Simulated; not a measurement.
# Run report: Ti, single-point calculation

System: Ti (slab, 6 atoms in the cell).
Method: DFT, PBEsol, plane waves, PAW, no spin polarisation.

The structure derives from an entry of the Crystallography Open Database. Figures and captions count atoms from 1; the log counts them from 0 in places.

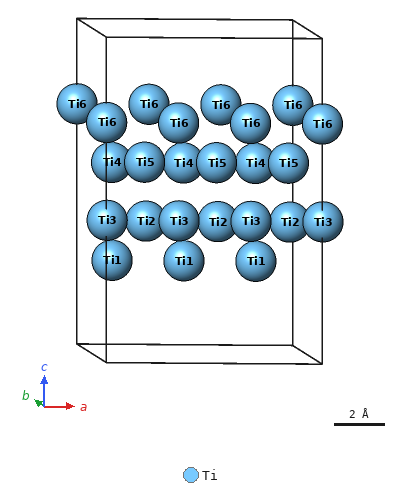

Fig. 1: The structure as given in the input (spheres-only view of the 3 × 1 repeat of the cell, with the vacuum cut short, seen slightly off an axis; atoms are numbered from 1 in the order of the input).

The input:
```yaml
crystal:
  lattice:
    - [2.9004352002, 0.0, 0.0]
    - [-1.4502176001, 5.2332195201, 0.0]
    - [0.0, 0.0, 21.2435113601]
  atoms:
    - { symbol: Ti, position: [0.4421949277, 0.8843898553, 0.3530489792] }
    - { symbol: Ti, position: [0.7881876814, 0.5763753629, 0.4394907561] }
    - { symbol: Ti, position: [0.0573862322, 0.1147724644, 0.4567791115] }
    - { symbol: Ti, position: [0.403378986, 0.806757972, 0.5432208885] }
    - { symbol: Ti, position: [0.6725775368, 0.3451550735, 0.5605092439] }
    - { symbol: Ti, position: [0.0185702905, 0.0371405811, 0.6469510208] }
  symmetry: { detect: false }
basis:
  ecutwfc: 420
kpoints:
  mp_grid: { grid: [12, 7, 1] }
hamiltonian:
  xc: pbesol
scf:
  occupations: { method: gaussian, width: 0.1 }
output:
  forces: true
  eigenvalues: true
  stress: true
efield:
  axis: 3
  dipole_correction: true
  ramp_width: 0.04
```

Run on 1 thread of AMD EPYC (Zen 5), 64 GiB of memory available, shared host.

Run as:
```bash
dft run input.yaml --threads 1 --pin off --max-ram 2560MiB --backend cpu --events-out ev --progress --plain --runs-dir out
```

The program's output:
```
Engine: dft, x86_64-unknown-linux-gnu
Pseudopotentials: kind: paw
Pseudopotential: Ti, paw, valence charge 12, recommended cutoff 420 eV (normal), Ti.paw
Functional definition: PBEsol
  exchange = pbesol_x
  correlation = pbesol_c
Crystal: 6 atoms, lattice volume = 322.447 Å³
Basis set: ecut = 420 eV, 6247 PW (Γ), exchange–correlation on 40×80×288 points (8 copies of the dense FFT grid, shifted against one another)
Bands: 44, of which v1, the nominal top of the filled ones, is band 36 counted from 1 (35 counted from 0)
Symmetry: 1 space group operations
k-points: 43 of 84 (time reversal used)
Non-local potential: Ti, projectors of the file, l = 0: 3, l = 1: 2, l = 2: 3, l = 3: 1
PAW form: soft (Blöchl's): semilocal exchange-correlation on the pseudo side does not see the compensation charge
PAW frozen core: Ti, regenerated for the run's functional, and the local potential with it (the file was generated under x = pbe(κ = 0.804, μ = 0.2195149727645171), c = pbe(β = 0.06672455060314922))
PAW one-centre angular grid: Ti, 590 points (default); XC on 64 Gauss nodes
Initial density: superposition of atomic densities (neutral atoms: chi_scale 0, normalization atom), corrected by the library's trained network
Initial wavefunctions: pseudopotential atomic-orbital guess
Functional: x = pbesol(κ = 0.804, μ = 0.12345679012345678), c = pbesol(β = 0.046)
SCF iter   1: F=—  HF=-14837.894345 eV  |F-HF|=—  |Δ(HF+E_count)|=         —  Δρ=7.32e-3  dr2=5.55e-1  ethr=1.77e-3  p=-0.000 e·Å  D=-1.11e-14 V/Å  ΔV_dip=0.00 eV  dr2_dipole=9.55e-10  V_vac-E_F(+/−)=3.30/3.30 eV  ⟨swp⟩=9.7  Hψ=9285  notcnv=0
efield: sawtooth ramp at fractional position 0.9800 (placed from the atoms, in the widest stretch of the axis that holds none; the zero of the levels goes with the place), width 0.0400; the density the first Hamiltonian is built on has a dipole p = -0.000 e·Å; the dipole correction subtracts the counter field D = -1.11e-14 V/Å, which shifts the + side's vacuum level by +0.00 eV against the − side's; the planar-averaged density in the ramp window peaks in size at 4.9e-5 e/Å³
preconditioner: auto → LDOS  [metal: Δε(μ)=0.023 eV  Ē_g=2.028 eV  σ=0.100 eV  W_gap=0.13  n_scr=36 (ndim 8)  ℏωp=10.1 eV  f_vac=0.557  D(μ)=9.59/eV (n_scr^D=52)  β→1.0]
SCF iter   2: F=—  HF=-14837.865078 eV  |F-HF|=—  |Δ(HF+E_count)|=   2.93e-2  Δρ=3.77e-3  dr2=6.32e-2  ethr=7.71e-4  p=0.000 e·Å  D=1.31e-5 V/Å  ΔV_dip=-0.00 eV  dr2_dipole=4.68e-8  V_vac-E_F(+/−)=3.22/3.22 eV  ⟨swp⟩=2.6  Hψ=3022  notcnv=0  defer=17
SCF iter   3: F=—  HF=-14837.856779 eV  |F-HF|=—  |Δ(HF+E_count)|=   8.30e-3  Δρ=9.51e-4  dr2=4.37e-3  ethr=8.78e-5  p=0.000 e·Å  D=1.18e-6 V/Å  ΔV_dip=-0.00 eV  dr2_dipole=1.94e-8  V_vac-E_F(+/−)=3.22/3.22 eV  ⟨swp⟩=2.1  Hψ=2716  notcnv=0  defer=17
SCF iter   4: F=—  HF=-14837.856343 eV  |F-HF|=—  |Δ(HF+E_count)|=   4.37e-4  Δρ=1.91e-4  dr2=2.93e-4  ethr=6.08e-6  p=0.000 e·Å  D=4.89e-6 V/Å  ΔV_dip=-0.00 eV  dr2_dipole=1.08e-8  V_vac-E_F(+/−)=3.20/3.20 eV  ⟨swp⟩=2.1  Hψ=2418  notcnv=0  defer=17
SCF iter   5: F=—  HF=-14837.856406 eV  |F-HF|=—  |Δ(HF+E_count)|=   6.31e-5  Δρ=1.14e-4  dr2=1.15e-4  ethr=4.07e-7  p=0.000 e·Å  D=1.36e-6 V/Å  ΔV_dip=-0.00 eV  dr2_dipole=2.57e-8  V_vac-E_F(+/−)=3.18/3.18 eV  ⟨swp⟩=2.1  Hψ=2469  notcnv=0  defer=17
SCF iter   6: F=—  HF=-14837.856410 eV  |F-HF|=—  |Δ(HF+E_count)|=   3.97e-6  Δρ=4.18e-5  dr2=1.71e-5  ethr=1.60e-7  p=0.000 e·Å  D=2.69e-6 V/Å  ΔV_dip=-0.00 eV  dr2_dipole=1.22e-9  V_vac-E_F(+/−)=3.17/3.17 eV  ⟨swp⟩=2.0  Hψ=2388  notcnv=0  defer=17
SCF iter   7: F=—  HF=-14837.856440 eV  |F-HF|=—  |Δ(HF+E_count)|=   3.01e-5  Δρ=1.71e-5  dr2=1.55e-6  ethr=2.38e-8  p=0.000 e·Å  D=4.05e-7 V/Å  ΔV_dip=-0.00 eV  dr2_dipole=1.28e-11  V_vac-E_F(+/−)=3.17/3.17 eV  ⟨swp⟩=2.2  Hψ=2445  notcnv=0  defer=17
SCF iter   8: F=—  HF=-14837.856440 eV  |F-HF|=—  |Δ(HF+E_count)|=   5.41e-7  Δρ=4.73e-6  dr2=1.34e-7  ethr=2.16e-9  p=0.000 e·Å  D=5.65e-7 V/Å  ΔV_dip=-0.00 eV  dr2_dipole=1.78e-11  V_vac-E_F(+/−)=3.16/3.16 eV  ⟨swp⟩=2.5  Hψ=2637  notcnv=0  defer=17
SCF iter   9: F=-14837.856440 eV  HF=-14837.856440 eV  |F-HF|=2.62e-8  |Δ(HF+E_count)|=   7.41e-8  Δρ=2.47e-6  dr2=4.42e-8  ethr=1.39e-10  p=0.000 e·Å  D=1.61e-7 V/Å  ΔV_dip=-0.00 eV  dr2_dipole=3.67e-13  V_vac-E_F(+/−)=3.16/3.16 eV  ⟨swp⟩=11.4  Hψ=7767  notcnv=0
SCF 1 converged in 9 iterations: F = -14837.856440 eV  dr2 = 4.42e-8
  greatest PAW one-centre occupation: 0.999 electrons in one spin orbital (limit 2), on the Ti atom at site 3 (counted from 0), in its partial waves of l = 0
SCF converged after 9 iterations
Free energy (F): -14837.856440 eV
Harris-Foulkes:  -14837.856440 eV  (|F-HF|=2.62e-8)
Internal energy: -14837.803299 eV  (E = F + TS)
E sigma→0 (E₀):  -14837.829870 eV
Entropy (-TS):   -0.053141 eV (-8.857 meV/atom)
Fermi energy:    2.192510 eV
Dipole field:    D = -0.000000 V/Å  (p = -0.000001 e·Å, saw-weighted, corrected)
Work function:   Φ+ = 3.1620 eV   Φ− = 3.1620 eV
Levels:          The Fermi level and band energies are counted from a zero that moves with the ramp; work functions are not
--- Per-component energies (eV) ---
  E_band       = -1739.519422
  E_kinetic    = 1625.319681
  E_local      = -54359.177807  (includes V_loc(G=0)·N_el)
  E_nonlocal   = 62.090030
  E_hartree    = 26338.370425
  E_xc         = -572.569750
  E_vxc        = -718.869757  (∫ρ·V_xc dr)
  E_paw        = -6136.585239  (= ΣΔE_a)
  E_vpaw       = -1025.651468  (= ΣTr[D̂ρ^β])
  E_aug_tail   = 0.000653  (compensation charges beyond the density's cutoff)
  E_efield     = 0.000000  (sawtooth field / dipole correction)
  E_vefield    = 0.000000  (∫n·V_field dr)
  E_ewald      = 18203.912402
  E_core_change = 0.836306  (= ΣΔE_core)
  E_smearing   = -0.053141  (= −TS)
  E_closure    = -0.000000  (closes the sum)
  Σ components = -14837.856440   (vs F -14837.856440, Δ=0.00e0)
--- Forces (eV/Å), atoms counted from 1 ---
  atom   1  Ti     0.00007816     0.05193066     1.16556367
  atom   2  Ti    -0.00041483     0.42947297    -0.43580292
  atom   3  Ti     0.00036118    -0.34668512    -0.34710304
  atom   4  Ti    -0.00036149     0.34668563     0.34710240
  atom   5  Ti     0.00041493    -0.42947778     0.43579683
  atom   6  Ti    -0.00007758    -0.05192570    -1.16555233
  max |Σ_I F_I| component: 4.61e-6 eV/Å
--- Stress (GPa, compression-positive) ---
       -2.143379       0.001023      -0.000043
        0.001023      -3.016100      -0.393385
       -0.000043      -0.393386      -2.742432
  P = ⅓ Tr σ = -2.6340 GPa (-26.340 kbar)
--- Band table (eV; the first three rows and the last of 43) ---
  k-point 0: bands = ["-54.7056", "-54.7052", "-54.2807", "-54.1966", "-54.1597", "-54.1571", "-31.2501", "-31.2371", "-31.1399", "-31.1394", "-30.9052", "-30.8380", "-30.7568", "-30.7364", "-30.7355", "-30.5199", "-30.4669", "-30.4135", "-30.4088", "-30.3670", "-30.3589", "-30.3554", "-30.2716", "-30.2488", "-3.2320", "-1.6958", "-0.3050", "-0.0522", "0.0995", "0.1257", "1.0891", "1.1043", "1.5926", "1.9140", "2.1972", "2.2629", "2.4893", "2.6327", "2.8427", "3.1500", "3.2188", "3.2738", "3.3092", "3.4271"]
  k-point 1: bands = ["-54.7055", "-54.7052", "-54.2760", "-54.1953", "-54.1717", "-54.1513", "-31.2465", "-31.2348", "-31.1421", "-31.1385", "-30.8871", "-30.8247", "-30.7468", "-30.7368", "-30.7356", "-30.5396", "-30.4565", "-30.4243", "-30.4186", "-30.3718", "-30.3593", "-30.3423", "-30.2952", "-30.2512", "-3.1029", "-1.5978", "-0.2916", "-0.2098", "-0.0064", "0.2615", "1.0294", "1.1609", "1.5665", "1.9025", "2.2545", "2.3230", "2.4647", "2.6453", "2.7186", "3.0412", "3.2179", "3.2248", "3.2502", "3.2958"]
  k-point 2: bands = ["-54.7054", "-54.7051", "-54.2626", "-54.1992", "-54.1826", "-54.1504", "-31.2385", "-31.2298", "-31.1457", "-31.1381", "-30.8379", "-30.7951", "-30.7376", "-30.7360", "-30.7149", "-30.5738", "-30.4785", "-30.4332", "-30.4255", "-30.3796", "-30.3604", "-30.3563", "-30.3180", "-30.2585", "-2.7301", "-1.3335", "-0.7358", "-0.2880", "0.0761", "0.2942", "0.9092", "1.3554", "1.5117", "1.8819", "2.3260", "2.4483", "2.4771", "2.5207", "2.6523", "2.8820", "2.9778", "3.0689", "3.1350", "3.1427"]
  k-point 42: bands = ["-54.6610", "-54.6610", "-54.1774", "-54.1678", "-54.1502", "-54.1331", "-31.1779", "-31.1770", "-31.1329", "-31.1264", "-31.0946", "-31.0918", "-30.8502", "-30.8103", "-30.7880", "-30.7288", "-30.6287", "-30.5648", "-30.5399", "-30.4918", "-30.4659", "-30.4158", "-30.3965", "-30.3799", "-0.0895", "0.0870", "0.1432", "0.3329", "0.7416", "1.0945", "1.1443", "1.3322", "1.4777", "1.7159", "1.7731", "1.8982", "1.9182", "2.5318", "2.7012", "2.7354", "3.1485", "3.3413", "3.4379", "3.4769"]
```

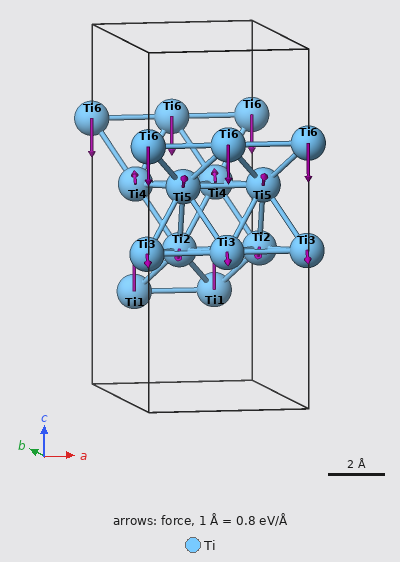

Fig. 2: Forces on the atoms as pink arrows (ball-and-stick view of the 2 × 1 repeat of the cell, with the vacuum cut short, seen slightly off an axis; atoms are numbered from 1 in the order of the input). The largest act on Ti1, Ti6 (1.17 eV/Å); Ti2, Ti5 (0.61 eV/Å); Ti3, Ti4 (0.49 eV/Å). The geometry is not a stationary point of this energy.

Key numbers:

- outcome: converged
- electrons treated: 72
- free energy: −14837.8564 eV
- Fermi energy: 2.193 eV
- gap on the k-point mesh: none (metallic)
- largest force (length of the vector): 1.167 eV/Å
- wall time: 20 s
- peak memory: 0.76 GiB

Remarks:

Settings chosen away from the usual ones: crystal.symmetry set to {"detect": false}.
